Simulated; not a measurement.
## Formation energy and levels of the vacancy V_C (site 1) in SiC (P6_3mc)

Charge states of V_C (site 1) in SiC (P6_3mc), set against the band edges. Model: a cell of 108 host atoms with 1 C taken out.

Method: place-levels on r2SCAN runs: charge-transition levels and formation energies with image-charge correction and potential alignment at the atomic sites; PAW set soft_1.

**1. The starting structure**

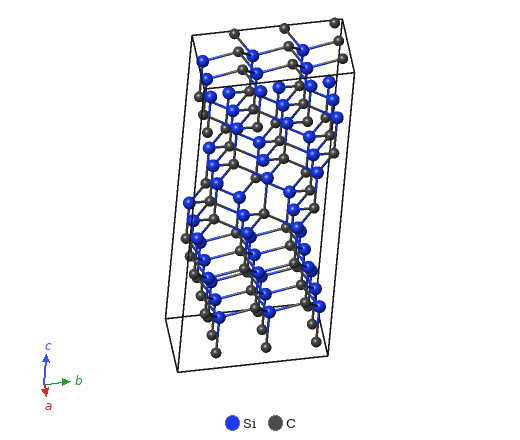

The cell as given, slightly off an axis (silicon blue, carbon dark grey). Bonds to atoms that aren't drawn are left out. Some periodic images of atoms are drawn too.

The cell holds 107 atoms: 54 Si and 53 C. Cell: a = 9.513 Å, b = 9.513 Å, c = 15.561 Å, α = 90.0°, β = 90.0°, γ = 120.0°. It derives from SiC (space group P6_3mc). Nearest the centre at fractional (0.556, 0.444, 0.542): Si88 at 1.94 Å, Si53 at 1.94 Å, Si100 at 1.94 Å, Si51 at 1.94 Å, C47 at 3.17 Å, C94 at 3.17 Å, C106 at 3.17 Å, C11 at 3.17 Å.

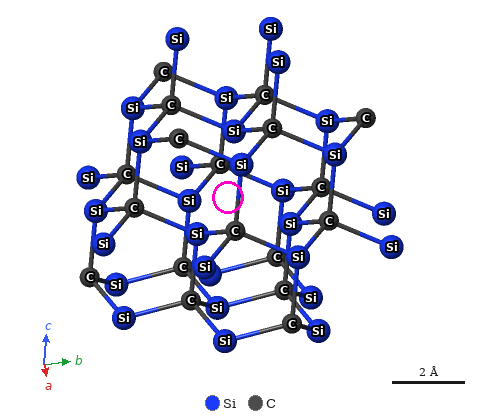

The atoms within 5 Å of the centre. A ring marks the centre wherever it is empty.

The host's dielectric constants go in as inputs: (7.09, 7.09, 7.35) for the electrons alone, (10.43, 10.43, 10.95) with the ions, computed on the host (DFPT, PBEsol, on the r2SCAN cell), and a cell off the functional's own equilibrium shifts the ionic part.

The relaxed host is scaled by +3.0 % along all axes; the dielectric constants are those of the unstrained host.

The cell's shortest repeat is 9.5 Å.

**2. The runs of each charge state**

A transition level is the Fermi level at which two charge states cost the same, so each charge needs its own total energy, at its own relaxed structure.

Random displacements of about 0.05 Å break the site symmetry at the start, so that the relaxation can reach a distorted minimum if there is one. Forces are taken at one point at (¼, ¼, ¼). The cell holds 2 electrons more than the neutral one, with a uniform background that keeps it neutral on the whole.

The sampling was tested on the host first: at the k-points planned (1x1x1 shifted 0.25 0.25 0.25) its energy lies -0.040 eV an atom from the dense-mesh value, a large miss, so this sampling is coarse for the host.

One of the inputs; charge, spin and start change from state to state.

File qm2.relax/input.yaml:

```yaml
crystal:
  lattice:
    - [9.51307478, 0.0, 0.0]
    - [-4.75653739, 8.23856442, 0.0]
    - [0.0, 0.0, 15.56110033]
  atoms:
    - { symbol: Si, position: [0.11111111, 0.22222222, 0.8329854] }
    - { symbol: Si, position: [0.22222222, 0.11111111, 0.3329854] }
[... 8 atom lines left out ...]
    - { symbol: C, position: [0.22222222, 0.11111111, 0.54152848] }
[... 11 atom lines left out ...]
    - { symbol: C, position: [0.22222222, 0.44444444, 0.54152848] }
[... 5 atom lines left out ...]
    - { symbol: Si, position: [0.0, 0.66666667, 0.49972248] }
[... 11 atom lines left out ...]
    - { symbol: Si, position: [0.33333333, 0.0, 0.49972248] }
[... 3 atom lines left out ...]
    - { symbol: C, position: [0.44444444, 0.22222222, 0.70799668] }
[... 1 atom line left out ...]
    - { symbol: C, position: [0.55555556, 0.11111111, 0.54152848] }
[... 2 atom lines left out ...]
    - { symbol: Si, position: [0.55555556, 0.44444444, 0.3329854] }
    - { symbol: Si, position: [0.55555556, 0.44444444, 0.66650102] }
[... 1 atom line left out ...]
    - { symbol: Si, position: [0.33333333, 0.33333333, 0.49972248] }
[... 2 atom lines left out ...]
    - { symbol: C, position: [0.33333333, 0.33333333, 0.37436694] }
    - { symbol: C, position: [0.44444444, 0.55555556, 0.70799668] }
[... 6 atom lines left out ...]
    - { symbol: Si, position: [0.33333333, 0.66666667, 0.49972248] }
[... 5 atom lines left out ...]
    - { symbol: C, position: [0.55555556, 0.77777778, 0.54152848] }
[... 17 atom lines left out ...]
    - { symbol: Si, position: [0.66666667, 0.33333333, 0.49972248] }
[... 2 atom lines left out ...]
    - { symbol: C, position: [0.66666667, 0.33333333, 0.37436694] }
    - { symbol: C, position: [0.77777778, 0.55555556, 0.70799668] }
[... 1 atom line left out ...]
    - { symbol: C, position: [0.88888889, 0.44444444, 0.54152848] }
[... 5 atom lines left out ...]
    - { symbol: Si, position: [0.66666667, 0.66666667, 0.49972248] }
[... 2 atom lines left out ...]
    - { symbol: C, position: [0.66666667, 0.66666667, 0.37436694] }
[... 2 atom lines left out ...]
    - { symbol: C, position: [0.88888889, 0.77777778, 0.54152848] }
    - { symbol: C, position: [0.77777778, 0.88888889, 0.04152848] }
  host:
    repeats: [3, 3, 1]
    atoms:
      - { symbol: Si, position: [0.33333333, 0.66666667, 0.8329854] }
      - { symbol: Si, position: [0.66666667, 0.33333333, 0.3329854] }
      # ... 10 more atoms of the perfect host
total_charge: -2
basis:
  ecutwfc: 500
  xc_grid: 2
hamiltonian:
  xc: r2scan
  pseudopotentials: { kind: paw, paw: { folder: soft_1 } }
kpoints:
  mp_grid: { grid: [1, 1, 1], shift: [0.25, 0.25, 0.25] }
scf:
  occupations: { method: fixed }
  max_iter: 80
output:
  forces: true
  charged_corrections:
    epsilon: [7.09, 7.09, 7.35]
    static_epsilon: [10.43, 10.43, 10.95]
    defect_position: [0.555556, 0.444444, 0.541528]
relax:
  f_tol: 0.02
  max_steps: 80
  random_displacement: { amplitude: 0.05, seed: 2036 }
checkpoint:
  write: "../qm2.relax.run"
  compress: false
  write_wavefunctions: true
  write_every: 100000
```

Command:

```sh
dft run input.yaml --threads 4 --pin off --max-ram 15073MiB --backend cpu --events-out ev --progress --plain --runs-dir out
```

Defect states can disperse in a cell of this size, so the energy is taken again at a 2×2×2 shifted mesh, on the relaxed structure.

The run of this state that the levels use, under r2SCAN:

File qm2.point/input.yaml:

```yaml
crystal:
  checkpoint: "../qm2.relax.run"
  host: checkpoint
total_charge: -2
basis:
  ecutwfc: 500
  xc_grid: 2
hamiltonian:
  xc: r2scan
  pseudopotentials: { kind: paw, paw: { folder: soft_1 } }
kpoints:
  mp_grid: { grid: [2, 2, 2], shift: [0.5, 0.5, 0.5] }
scf:
  occupations: { method: fermi_dirac, width: 0.01 }
  max_iter: 80
output:
  forces: true
  eigenvalues: true
  charged_corrections:
    epsilon: [7.09, 7.09, 7.35]
    static_epsilon: [10.43, 10.43, 10.95]
    defect_position: [0.555556, 0.444444, 0.541528]
  eigenstates: { localisation: true }
  populations: true
  band_densities: [{ bands: [v1, v1] }, { bands: [c1, c1] }]
  write_density: true
  write_potential: true
  volumetric_format: npy
checkpoint:
  read: "../qm2.relax.run"
  write: "../qm2.point.run"
  compress: false
  write_wavefunctions: false
  write_every: 100000
```

Relaxations under r2SCAN at one point at (¼, ¼, ¼); times on 4 threads of Arm Neoverse V2, shared host:

```
charge  moment (μB)  occupations    outcome  steps  largest displacement against the far atoms (Å)     time
    −2            0        fixed  converged     19                                            0.84    7 min
    −1            1        fixed  converged     16                                            0.26   17 min
     0            0        fixed  converged     11                                            0.24  4.3 min
    +1            1        fixed  converged     10                                            0.13   11 min
    +2            0        fixed  converged      6                                            0.22  2.7 min
```

Single points under r2SCAN at a 2×2×2 shifted mesh; times on 4 threads of Arm Neoverse V2, shared host:

```
charge  moment (μB)  occupations    outcome     time
    −2            0  fermi-dirac  converged    3 min
    −1            1  fermi-dirac  converged  7.9 min
     0            0  fermi-dirac  converged  2.9 min
    +1            1  fermi-dirac  converged  8.9 min
    +2            0  fermi-dirac  converged  2.7 min
```

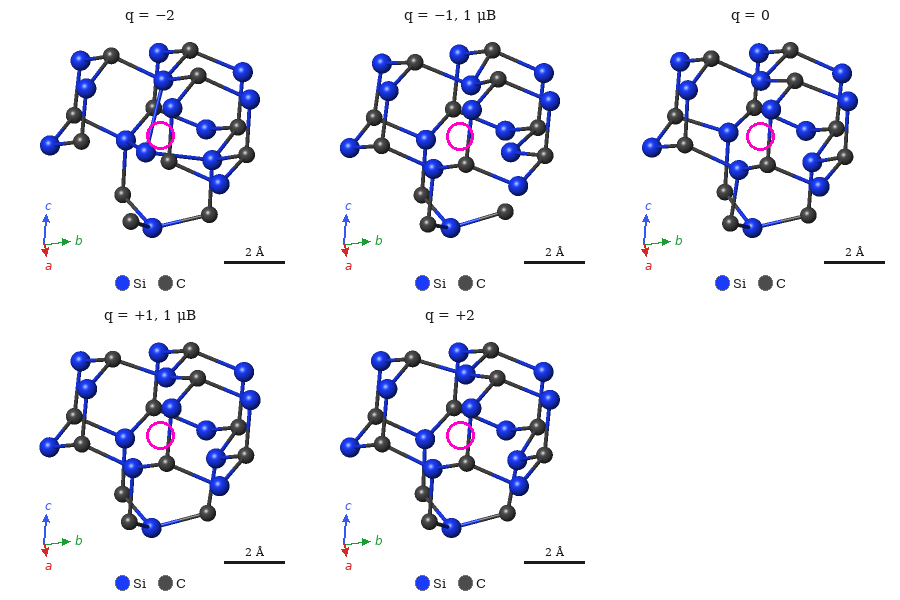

The structures near the centre after relaxation with r2SCAN, by charge. A ring marks the centre wherever it is empty.

Distances (Å) from the ideal centre to the nearest atoms after relaxation with r2SCAN:

```
charge  moment (μB)       1.       2.       3.       4.      5.      6.
    −2            0  Si 1.10  Si 1.94  Si 1.95  Si 1.96  C 3.11  C 3.13
    −1            1  Si 1.81  Si 1.84  Si 1.92  Si 1.93  C 3.07  C 3.08
     0            0  Si 1.90  Si 1.92  Si 1.97  Si 1.98  C 3.04  C 3.07
    +1            1  Si 2.04  Si 2.05  Si 2.06  Si 2.06  C 3.16  C 3.16
    +2            0  Si 2.08  Si 2.13  Si 2.13  Si 2.17  C 3.16  C 3.17
```

**3. Placing the levels, r2SCAN**

A charged cell interacts with its images and the background, and its potential has another zero than the host's. place-levels removes the first by a point-charge model, screened by the static dielectric constant since the ions have relaxed around the charge, and the second by comparing potentials at atoms far from the defect.

The host is a run of the defect-free crystal in the same cutoffs, grids and k-points, so that basis and sampling errors cancel in part in the differences. The host is run in a cell of 12 atoms on a matching mesh. Its band edges are searched through the zone by a band path, so the gap is smaller than, or equal to, that on the mesh. Chemical potentials are energies per atom of C (diamond), run with the same functional and cutoff. Carbon is taken as diamond, which semilocal functionals can put about 0.1 eV an atom over graphite.

File levels.point.yaml:

```yaml
host:
  run: host.point.run
states: [qm2.point.run, qm1_M1.point.run, q0.point.run, qp1_M1.point.run, qp2.point.run]
geometry_from:
  qm2.point.run: qm2.relax.run
  qm1_M1.point.run: qm1_M1.relax.run
  q0.point.run: q0.relax.run
  qp1_M1.point.run: qp1_M1.relax.run
  qp2.point.run: qp2.relax.run
  host.point.run: host.relax.run
chemical_potentials:
  C:
    energy: -251.553391
    dataset: "<sha256 of the dataset>"
epsilon: [7.09, 7.09, 7.35]
static_epsilon: [10.43, 10.43, 10.95]
vertical:
  - { from: qm2.point.run, to: qm2.point_neutral.run }
  - { from: qm1_M1.point.run, to: qm1_M1.point_neutral.run }
  - { from: qp1_M1.point.run, to: qp1_M1.point_neutral.run }
  - { from: qp2.point.run, to: qp2.point_neutral.run }
```

Command:

```sh
dft place-levels levels.point.yaml -- --threads 4 --pin off --max-ram 15073MiB
```

Numbers of over 12 decimals in the logs are rounded to 6 here.

The program printed:

```text
[... repeated set-up lines and file paths are left out, and long positions are rounded to six places ...]
(+2/+1) 1.317 eV above the valence edge, 1.042 eV under the conduction edge
(+1/0) 1.504 eV above the valence edge, 0.854 eV under the conduction edge
(0/-1) 2.231 eV above the valence edge, 0.127 eV under the conduction edge
(-1/-2) 2.321 eV above the valence edge, 0.037 eV under the conduction edge
formation energy of charge +2: +2.245 eV with the Fermi level at the valence edge
formation energy of charge +1: +3.561 eV with the Fermi level at the valence edge
formation energy of charge 0: +5.065 eV with the Fermi level at the valence edge
formation energy of charge -1: +7.296 eV with the Fermi level at the valence edge
formation energy of charge -2: +9.616 eV with the Fermi level at the valence edge
vertical -2 to 0: no energy, since no alignment is typed
  the change from vertical[0].from (qm2.point.run) to vertical[0].to (qm2.point_neutral.run): by its potential at epsilon [7.09, 7.09, 7.35] it stands at 0.579 0.421 0.522, with an rms radius of about 2.8 Å (1.6 1.6 1.7 Å across the planes of the cell's [...]
vertical -1 to 0: no energy, since no alignment is typed
  the change from vertical[1].from (qm1_M1.point.run) to vertical[1].to (qm1_M1.point_neutral.run): by its potential at epsilon [7.09, 7.09, 7.35] it stands at 0.534 0.428 0.529, with an rms radius of about 2.3 Å (1.8 1.0 1.1 Å across the planes of the cell's [...]
vertical +1 to 0: no energy, since no alignment is typed
  the change from vertical[2].from (qp1_M1.point.run) to vertical[2].to (qp1_M1.point_neutral.run): by its potential at epsilon [7.09, 7.09, 7.35] it stands at 0.555 0.455 0.546, with an rms radius of about 2.9 Å (1.5 1.6 1.9 Å across the planes of the cell's [...]
vertical +2 to 0: no energy, since no alignment is typed
  the change from vertical[3].from (qp2.point.run) to vertical[3].to (qp2.point_neutral.run): by its potential at epsilon [7.09, 7.09, 7.35] it stands at 0.545 0.454 0.545, with an rms radius of about 3.3 Å (1.7 1.7 2.3 Å across the planes of the cell's [...]
  edges by r2scan, gap 2.358 eV; the host is sampled to repeats of 19.03 Å
  the defect's cells are sampled to repeats of 19.03 Å, like sampling
  charge +2: -47888.9429 eV with its correction of +0.392 eV, at epsilon [10.43, 10.43, 10.95], aligned at sites: -0.1272 eV, mean over 69 atomic sites at or beyond 4.76 Å from the host's site at [0.5554, 0.4447, 0.5416] by the defect at [0.5556, 0.4444, [...]
  charge +1: -47879.2751 eV with its correction of +0.062 eV, at epsilon [10.43, 10.43, 10.95], aligned at sites: -0.0999 eV, mean over 69 atomic sites at or beyond 4.76 Å from the host's site at [0.5554, 0.4447, 0.5416] by the defect at [0.5556, 0.4444, [...]
  charge 0: +0.000 eV for its dipole among its images, +0.030 omitted
  charge -1: -47858.8379 eV with its correction of +0.217 eV, at epsilon [10.43, 10.43, 10.95], aligned at sites: -0.0554 eV, mean over 69 atomic sites at or beyond 4.76 Å from the host's site at [0.5554, 0.4447, 0.5416] by the defect at [0.5556, 0.4444, [...]
  charge -2: -47848.1659 eV with its correction of +0.742 eV, at epsilon [10.43, 10.43, 10.95], aligned at sites: -0.0474 eV, mean over 69 atomic sites at or beyond 4.76 Å from the host's site at [0.5554, 0.4447, 0.5416] by the defect at [0.5556, 0.4444, [...]
  of states[4] (qp2.point.run): it parts from the run at its places by a charge that spreads by about 1.7 Å along one vector (1.4 Å or more is wide), by its potential at epsilon [7.09, 7.09, 7.35], taken for that of held ions (one typed too small widens it), [...]
  of states[3] (qp1_M1.point.run): it parts from the run at its places by a charge that spreads by about 1.6 Å along one vector (1.4 Å or more is wide), by its potential at epsilon [7.09, 7.09, 7.35], taken for that of held ions (one typed too small widens [...]
  of states[1] (qm1_M1.point.run): it parts from the run at its places by a charge that spreads by about 1.8 Å along one vector (1.4 Å or more is wide), by its potential at epsilon [7.09, 7.09, 7.35], taken for that of held ions (one typed too small widens [...]
  of states[0] (qm2.point.run): it parts from the run at its places by a charge that spreads by about 1.6 Å along one vector (1.4 Å or more is wide), by its potential at epsilon [7.09, 7.09, 7.35], taken for that of held ions (one typed too small widens it), [...]
  of vertical[0].from (qm2.point.run): its sublattices stand up to 0.0374 Å off the host's, which by the two runs' forces adds about +0.01 eV to its energy against the host's, and moves the band edges: relax the crystal first, and build the cells on it; [...]
  of vertical[1].from (qm1_M1.point.run): its sublattices stand up to 0.0363 Å off the host's, which by the two runs' forces adds about -0.01 eV to its energy against the host's, and moves the band edges: relax the crystal first, and build the cells on it; [...]
  of vertical[2].from (qp1_M1.point.run): stability_check_not_made; [...]
  vertical[2].to (qp1_M1.point_neutral.run): levels filled in part (TS 0.001 eV): its energy is of no whole electron's
  of vertical[3].from (qp2.point.run): it parts from the run at its places by a charge that spreads by about 1.7 Å along one vector (1.4 Å or more is wide), by its potential at epsilon [7.09, 7.09, 7.35], taken for that of held ions (one typed too small [...]
  vertical[3].to (qp2.point_neutral.run): levels filled in part (TS 0.005 eV): its energy is of no whole electron's
```

Run time: 0.62 s. Hardware: 4 threads of Arm Neoverse V2, shared host.

[end of part 1 of 2]

[Logs are printed without paths, hosts, clocks, repeated set-up lines and the standing remarks that a program may print on its own settings, such as how far it seeks lower states.]

[Hosts, paths, dates, database ids (printed as entryN), source tags and the programs' standing remarks are cut or masked in the printed files.]

[Where a table of states has a column of steps, it counts the stored structures, which are thinned; the runs took as many ionic steps or more.]

[A defect's name tells the site on which it was built; relaxed atoms can leave that site.]

[For some hosts the program warned that the k-mesh of the response run may be too coarse for force constants and the static dielectric constant; such warnings are not shown here.]
